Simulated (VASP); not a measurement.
# Sb2Pt (Geversite) with r2SCAN + D3(BJ): from relaxation to properties, part 2 of 4

What structure does Sb2Pt (Geversite) take at this level, and what are its properties? The start is a cell from a database of measured crystal structures.

VASP 6.6.1; r2SCAN with D3(BJ); plane waves and PAW (Pt, Sb).

Still holding for the runs below: The gap is under twice the smearing width, so the edge states are partly filled and the run can't tell a small gap from a semimetal.

So far, gap on the k-mesh (eV): step 2 (full relaxation (r2SCAN + D3(BJ))) 0.0429. The relaxed cell has a = 6.466 Å (conventional setting).

### Step 3. Second relaxation

A relaxation keeps the plane waves of the cell it began with, so it is repeated from the new cell, on a basis made for it.

INCAR

```
SYSTEM = Sb2Pt
PREC = Accurate
ENCUT = 400
EDIFF = 1E-06
NELM = 100
ISMEAR = 0
SIGMA = 0.05
LREAL = .FALSE.
ALGO = Normal
METAGGA = R2SCAN
IVDW = 12
VDW_S6 = 1
VDW_S8 = 0.78981345
VDW_A1 = 0.49484001
VDW_A2 = 5.73083694
LASPH = .TRUE.
NBANDS = 52
LORBIT = 11
LWAVE = .FALSE.
LCHARG = .FALSE.
KPAR = 4
IBRION = 2
NSW = 60
ISIF = 3
EDIFFG = -0.01
```

POSCAR

```
Sb2Pt
1.0
    6.4662014977      0.0000000000      0.0000000000
    0.0000000000      6.4662014977      0.0000000000
    0.0000000000      0.0000000000      6.4662014977
Pt Sb
4 8
Direct
    0.0000000000      0.5000000000      0.5000000000
    0.5000000000      0.5000000000      0.0000000000
    0.5000000000      0.0000000000      0.5000000000
    0.0000000000      0.0000000000      0.0000000000
    0.3752714340      0.1247285660      0.8752714340
    0.1247285660      0.8752714340      0.3752714340
    0.8752714340      0.3752714340      0.1247285660
    0.6247285660      0.6247285660      0.6247285660
    0.6247285660      0.8752714340      0.1247285660
    0.8752714340      0.1247285660      0.6247285660
    0.1247285660      0.6247285660      0.8752714340
    0.3752714340      0.3752714340      0.3752714340
```

KPOINTS

```
Automatic mesh
0
Gamma
4 4 4
0 0 0
```

PAW data sets: Pt and Sb (PBE family, release 64).

The run is started by

```sh
> mpirun -np 4 vasp_std
```

The program printed:

```text
[banner, memory and clock lines left out]
running    4 mpi-ranks, on    1 nodes
 distrk:  each k-point on    1 cores,    4 groups
 distr:  one band on    1 cores,    1 groups

 POSCAR found type information on POSCAR PtSb
 POSCAR found :  2 types and      12 ions
 [... a notice as in an earlier step ...]

 LDA part: xc-table for (None), standard interpolation
 POSCAR, INCAR and KPOINTS ok, starting setup
 FFT: planning ... GRIDC
 FFT: planning ... GRID_SOFT
 FFT: planning ... GRID
 WAVECAR not read
 entering main loop
       N       E                     dE             d eps       ncg     rms          rms(c)
DAV:   1     0.690436857108E+02    0.69044E+02   -0.27563E+04  1144   0.110E+03
DAV:   2    -0.406684221880E+03   -0.47573E+03   -0.44954E+03  1360   0.228E+02
DAV:   3    -0.435359522851E+03   -0.28675E+02   -0.27951E+02  1348   0.606E+01
DAV:   4    -0.435917973034E+03   -0.55845E+00   -0.55395E+00  1332   0.881E+00
DAV:   5    -0.435929517755E+03   -0.11545E-01   -0.11538E-01  1300   0.136E+00    0.170E+01
DAV:   6    -0.418592833257E+03    0.17337E+02   -0.14908E+01  1196   0.218E+01    0.830E+00
DAV:   7    -0.418036259716E+03    0.55657E+00   -0.22384E+00  1204   0.906E+00    0.572E+00
DAV:   8    -0.418116209438E+03   -0.79950E-01   -0.36028E-01  1244   0.219E+00    0.188E+00
DAV:   9    -0.418080546953E+03    0.35662E-01   -0.14035E-01  1212   0.221E+00    0.309E-01
DAV:  10    -0.418084432006E+03   -0.38851E-02   -0.13137E-02  1272   0.434E-01    0.198E-01
DAV:  11    -0.418084662027E+03   -0.23002E-03   -0.34615E-04  1292   0.877E-02    0.139E-01
DAV:  12    -0.418084546033E+03    0.11599E-03   -0.40122E-04  1264   0.112E-01    0.177E-02
DAV:  13    -0.418084545784E+03    0.24814E-06   -0.24004E-05  1240   0.241E-02    0.549E-03
DAV:  14    -0.418084545055E+03    0.72977E-06   -0.15712E-06   712   0.720E-03
   1 F= -.42142470E+03 E0= -.42142238E+03  d E =-.421425E+03
 curvature:   0.00 expect dE= 0.000E+00 dE for cont linesearch  0.000E+00
 trial: gam= 0.00000 g(F)=  0.253E-05 g(S)=  0.823E-06 ort = 0.000E+00 (trialstep = 0.100E+01)
 search vector abs. value=  0.335E-05
 reached required accuracy - stopping structural energy minimisation
```

The job ended after 69 s (4 MPI ranks of Intel Xeon 6975P-C (Granite Rapids), shared host; peak memory 1.3 GiB).

Parts of OUTCAR (step 3):

```text
  LATTYP: Found a simple cubic cell.
 ALAT       =     6.4662014977

 Found     11 irreducible k-points:

   ENCUT  =  400.0 eV  29.40 Ry    5.42 a.u.  10.54 10.54 10.54*2*pi/ulx,y,z

   NELECT =      80.0000    total number of electrons

 E-fermi :   9.1196

 k-point     1 :       0.0000    0.0000    0.0000
  band No.  band energies     occupation
    ...
     39       8.5201      2.00000
     40       8.5201      2.00000
     41       9.1423      0.52233
     42       9.1423      0.52233
     43       9.1423      0.52233
     44      10.1851      0.00000
     45      12.5578      0.00000
     46      12.5578      0.00000
     47      12.5578      0.00000
     48      13.7618      0.00000
    ...

 k-point     2 :       0.2500    0.0000    0.0000
  band No.  band energies     occupation
    ...
     36       7.0551      2.00000
     37       7.4203      2.00000
     38       8.0821      2.00000
     39       8.1917      2.00000
     40       9.0993      1.43422
     41       9.4086      0.00000
     42       9.4449      0.00000
     43       9.5418      0.00000
     44      10.5017      0.00000
     45      11.9110      0.00000
    ...

 Edisp (eV)   -3.34016

  Total       0.00826     0.00826     0.00826    -0.00000     0.00000     0.00000
  in kB       0.04894     0.04894     0.04894    -0.00000     0.00000     0.00000
  external pressure =        0.05 kB  Pullay stress =        0.00 kB

  energy-cutoff  :      400.00
  volume of cell :      270.36
      direct lattice vectors                 reciprocal lattice vectors
     6.466201498  0.000000000  0.000000000     0.154650300  0.000000000  0.000000000
     0.000000000  6.466201498  0.000000000     0.000000000  0.154650300  0.000000000
     0.000000000  0.000000000  6.466201498     0.000000000  0.000000000  0.154650300

 POSITION                                       TOTAL-FORCE (eV/Angst)
 -----------------------------------------------------------------------------------
      0.00000      3.23310      3.23310         0.000000     -0.000000      0.000000
      3.23310      3.23310      0.00000         0.000000     -0.000000      0.000000
      3.23310      0.00000      3.23310         0.000000     -0.000000      0.000000
      0.00000      0.00000      0.00000         0.000000     -0.000000      0.000000
      2.42658      0.80652      5.65968         0.001478     -0.001478      0.001478
      0.80652      5.65968      2.42658        -0.001478      0.001478      0.001478
      5.65968      2.42658      0.80652         0.001478      0.001478     -0.001478
      4.03962      4.03962      4.03962        -0.001478     -0.001478     -0.001478
      4.03962      5.65968      0.80652        -0.001478      0.001478     -0.001478
      5.65968      0.80652      4.03962         0.001478     -0.001478     -0.001478
      0.80652      4.03962      5.65968        -0.001478     -0.001478      0.001478
      2.42658      2.42658      2.42658         0.001478      0.001478      0.001478
 -----------------------------------------------------------------------------------
    total drift:                                0.000000     -0.000000     -0.000000

  FREE ENERGIE OF THE ION-ELECTRON SYSTEM (eV)
  ---------------------------------------------------
  free  energy   TOTEN  =      -421.4247039081 eV

  energy  without entropy=     -421.4200467522  energy(sigma->0) =     -421.42237533

 total charge
# of ion       s       p       d       tot
------------------------------------------
    1        0.692   0.707   8.054   9.453
    2        0.692   0.707   8.054   9.453
    3        0.692   0.707   8.054   9.453
    4        0.692   0.707   8.054   9.453
    5        1.127   1.227   0.064   2.419
    6        1.127   1.227   0.064   2.419
    7        1.127   1.227   0.064   2.419
    8        1.127   1.227   0.064   2.419
    9        1.127   1.227   0.064   2.419
   10        1.127   1.227   0.064   2.419
   11        1.127   1.227   0.064   2.419
   12        1.127   1.227   0.064   2.419
--------------------------------------------------
tot         11.787  12.645  32.733  57.164

[... 8 parts as in an earlier step ...]

[... 4 further parts left out ...]
```

CONTCAR:

```
Sb2Pt
   1.00000000000000
     6.4662014977000002    0.0000000000000000    0.0000000000000000
     0.0000000000000000    6.4662014977000002    0.0000000000000000
     0.0000000000000000    0.0000000000000000    6.4662014977000002
  Pt              Sb
     4     8
Direct
     0.0000000000000000    0.5000000000000000    0.5000000000000000
     0.5000000000000000    0.5000000000000000    0.0000000000000000
     0.5000000000000000    0.0000000000000000    0.5000000000000000
     0.0000000000000000    0.0000000000000000    0.0000000000000000
     0.3752714339999983    0.1247285660000017    0.8752714339999983
     0.1247285660000017    0.8752714339999983    0.3752714339999983
     0.8752714339999983    0.3752714339999983    0.1247285660000017
     0.6247285660000017    0.6247285660000017    0.6247285660000017
     0.6247285660000017    0.8752714339999983    0.1247285660000017
     0.8752714339999983    0.1247285660000017    0.6247285660000017
     0.1247285660000017    0.6247285660000017    0.8752714339999983
     0.3752714339999983    0.3752714339999983    0.3752714339999983
```

Little changed from the start: no atom moved by 0.005 Å and no cell edge by 0.1 %.

This step gave:

| Quantity | Value |
| --- | --- |
| free energy (TOTEN) | -421.4247 eV |
| energy at zero smearing | -421.4224 eV |
| pressure | 0.004894 GPa |
| SCF cycles over all ionic steps | 14 |
| gap on the k-mesh | 0.04300 eV |
| least direct gap on the k-mesh | 0.3093 eV |

It ends with a largest force of 0.003 eV/Å and a pressure of 0.00 GPa. The volume moved by under 0.01 %: the run met its threshold at the first step.

### Step 4. Density, ELF and potential (r2SCAN + D3(BJ))

A single point on the relaxed cell gives a clean self-consistent state, with density, ELF and potential written out.

INCAR, as its differences from that of step 3:

```diff
@@ -19,7 +19,5 @@
 LWAVE = .FALSE.
-LCHARG = .FALSE.
-KPAR = 4
-IBRION = 2
-NSW = 60
-ISIF = 3
-EDIFFG = -0.01
+LCHARG = .TRUE.
+ISIF = 2
+LELF = .TRUE.
+LVHAR = .TRUE.
```

POSCAR is that of step 3.

KPOINTS is that of step 3.

The run is started by

```sh
> mpirun -np 4 vasp_std
```

The program printed:

```text
[banner, memory and clock lines left out]
running    4 mpi-ranks, on    1 nodes
 distrk:  each k-point on    4 cores,    1 groups
 distr:  one band on    1 cores,    4 groups

 POSCAR found type information on POSCAR PtSb
 POSCAR found :  2 types and      12 ions
 [... a notice as in an earlier step ...]

 LDA part: xc-table for (None), standard interpolation
 POSCAR, INCAR and KPOINTS ok, starting setup
 FFT: planning ... GRIDC
 FFT: planning ... GRID_SOFT
 FFT: planning ... GRID
 WAVECAR not read
 entering main loop
       N       E                     dE             d eps       ncg     rms          rms(c)
DAV:   1     0.690436857095E+02    0.69044E+02   -0.27563E+04  1144   0.110E+03
[... 1 cycle as in an earlier step ...]
DAV:   3    -0.435359522852E+03   -0.28675E+02   -0.27951E+02  1348   0.606E+01
[... 2 cycles as in an earlier step ...]
DAV:   6    -0.418592833258E+03    0.17337E+02   -0.14908E+01  1196   0.218E+01    0.830E+00
DAV:   7    -0.418036259717E+03    0.55657E+00   -0.22384E+00  1204   0.906E+00    0.572E+00
DAV:   8    -0.418116209439E+03   -0.79950E-01   -0.36028E-01  1244   0.219E+00    0.188E+00
[... 2 cycles as in an earlier step ...]
DAV:  11    -0.418084662028E+03   -0.23002E-03   -0.34615E-04  1292   0.877E-02    0.139E-01
DAV:  12    -0.418084546033E+03    0.11600E-03   -0.40122E-04  1264   0.112E-01    0.177E-02
DAV:  13    -0.418084545786E+03    0.24714E-06   -0.24004E-05  1240   0.241E-02    0.549E-03
DAV:  14    -0.418084545054E+03    0.73162E-06   -0.15712E-06   712   0.720E-03
   1 F= -.42142470E+03 E0= -.42142238E+03  d E =-.465716E-02
```

The job ended after 71 s (4 MPI ranks; peak memory 0.77 GiB; 4.6 min of CPU time).

OUTCAR, selected parts (step 4):

```text
 Found     11 irreducible k-points:

   NELECT =      80.0000    total number of electrons

 E-fermi :   9.1196

 Edisp (eV)   -3.34016

  Total       0.00826     0.00826     0.00826    -0.00000    -0.00000     0.00000
  in kB       0.04894     0.04894     0.04894    -0.00000    -0.00000     0.00000
  external pressure =        0.05 kB  Pullay stress =        0.00 kB

  FREE ENERGIE OF THE ION-ELECTRON SYSTEM (eV)
  ---------------------------------------------------
  free  energy   TOTEN  =      -421.4247039074 eV

  energy  without entropy=     -421.4200467514  energy(sigma->0) =     -421.42237533

[... 18 parts as in an earlier step ...]
```

This step gave:

```
SCF cycles : 14
```

Valence electrons inside each PAW sphere by angular momentum. Sphere charges, by row:

```tsv
atom	s (e)	p (e)	d (e)	tot (e)
Pt1	0.692	0.707	8.054	9.453
Pt2	0.692	0.707	8.054	9.453
Pt3	0.692	0.707	8.054	9.453
Pt4	0.692	0.707	8.054	9.453
Sb5	1.127	1.227	0.064	2.419
Sb6	1.127	1.227	0.064	2.419
Sb7	1.127	1.227	0.064	2.419
Sb8	1.127	1.227	0.064	2.419
Sb9	1.127	1.227	0.064	2.419
Sb10	1.127	1.227	0.064	2.419
Sb11	1.127	1.227	0.064	2.419
Sb12	1.127	1.227	0.064	2.419
```

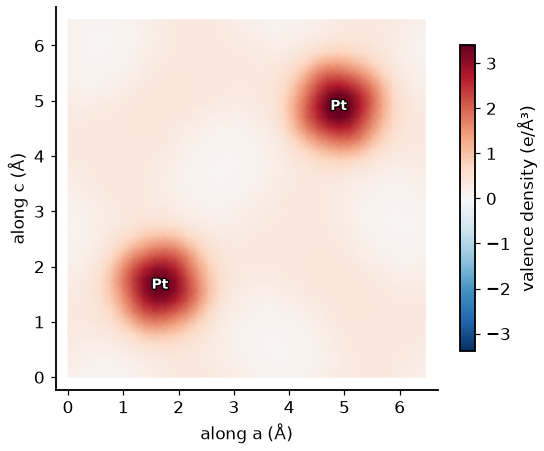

Valence density in the ac plane at fractional y = 0.000, with atoms of Pt within 0.2 Å of it. It is the smooth field of the valence electrons, not physical close to the nuclei. The map starts off the cell's origin, so that atoms lie inside it.

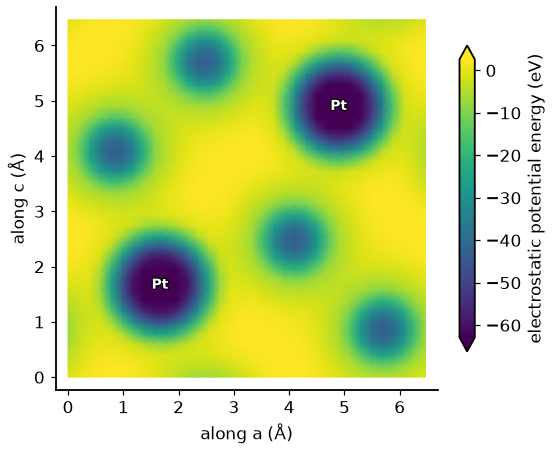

Electrostatic potential energy in the ac plane at fractional y = 0.000, with atoms of Pt within 0.2 Å of it. With pseudopotentials it is smooth inside the atoms' cores, unlike the true potential. The map starts off the cell's origin, so that atoms lie inside it.

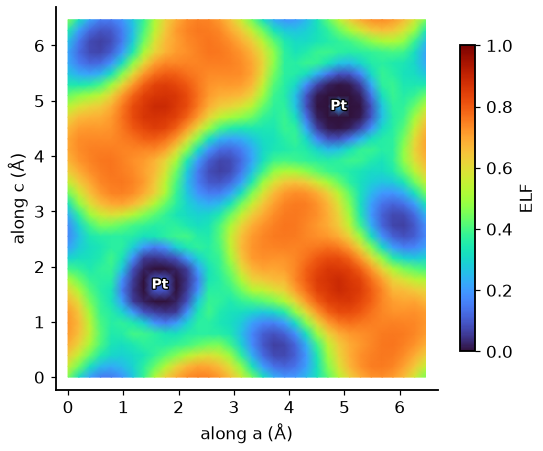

ELF in the ac plane at fractional y = 0.000, with atoms of Pt within 0.2 Å of it. It is the smooth field of the valence electrons, not physical close to the nuclei. The map starts off the cell's origin, so that atoms lie inside it.

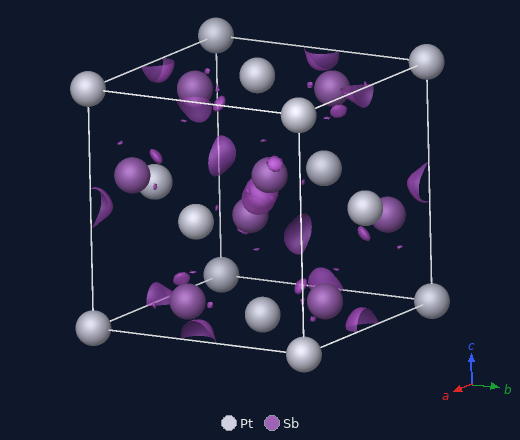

Surface of ELF = 0.81.

In this run the pressure is 0.00 GPa, small enough to go on.

(Continued in part 3 of 4.)

[Lines on the potential files, build, host, timing and source positions are cut from VASP's logs without a mark.]

[Logs are printed without paths, hosts, clocks, repeated set-up lines and the standing remarks that a program may print on its own settings, such as how far it seeks lower states.]

[Hosts, paths, dates, database ids (printed as entryN), source tags and the programs' standing remarks are cut or masked in the printed files.]

[A measured line is paired with the nearest computed mode of its activity, which favours agreement.]

[In band tables of VASP the shares of atoms and orbitals are scaled to a sum of 1 inside the atoms' spheres.]
